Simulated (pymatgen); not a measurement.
# X-ray and neutron powder patterns of Ba₂NF

Ba₂NF in the tetragonal space group P4/mmm, with a = 4.108 Å and c = 5.599 Å (computed by DFT). Both patterns were computed from this one structure by kinematic theory, for X-rays of 0.2066 Å and neutrons of 1.225 Å (nuclear scattering alone). The axis Q = 4π sin θ/λ doesn’t depend on the wavelength, so lines of the same planes stand at the same place.

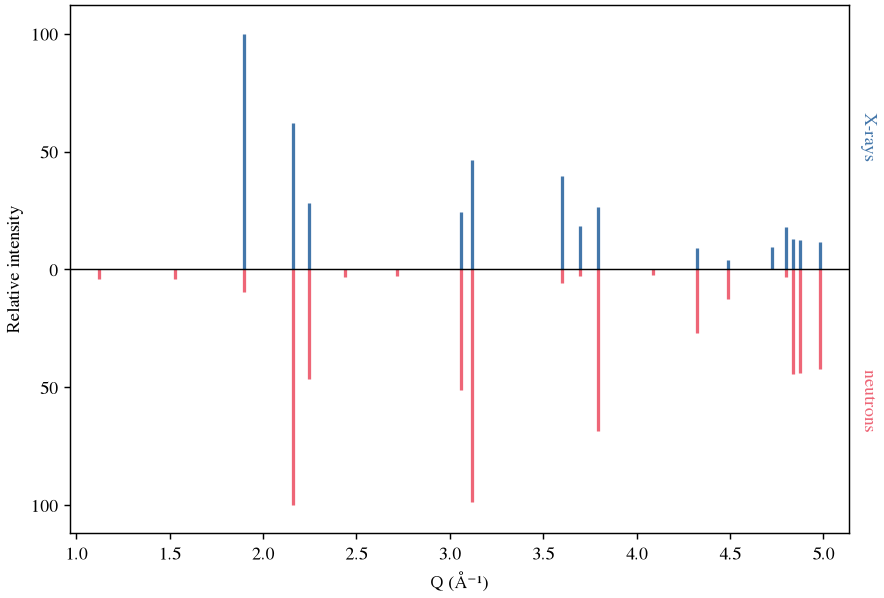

In the range that both cover, (101) (d = 3.312 Å) is the strongest line with X-rays and (110) (d = 2.905 Å) with neutrons. (112) goes from 46 % with X-rays to 99 % with neutrons. (101) goes from 100 % with X-rays to 10 % with neutrons. X-rays scatter from electrons, so Ba with 56 of them outweighs N with 7, and the atoms' scattering falls off towards high Q. Neutrons scatter from nuclei, without such a fall-off, and with scattering lengths that have nothing to do with the number of electrons: 5.1 fm for Ba, 5.7 fm for F and 9.4 fm for N. Both patterns are scaled to their strongest line in the range shown; lines under about 2 % are missing. The run says nothing on whether this crystal structure is the stable one.

Wall times of the underlying runs (pymatgen, Ba2NF), all on 1 thread of Arm Neoverse N1, shared host:

| run | wall time |
| --- | --- |
| X-ray powder pattern | 3.3 s |
| neutron powder pattern | 2.9 s |
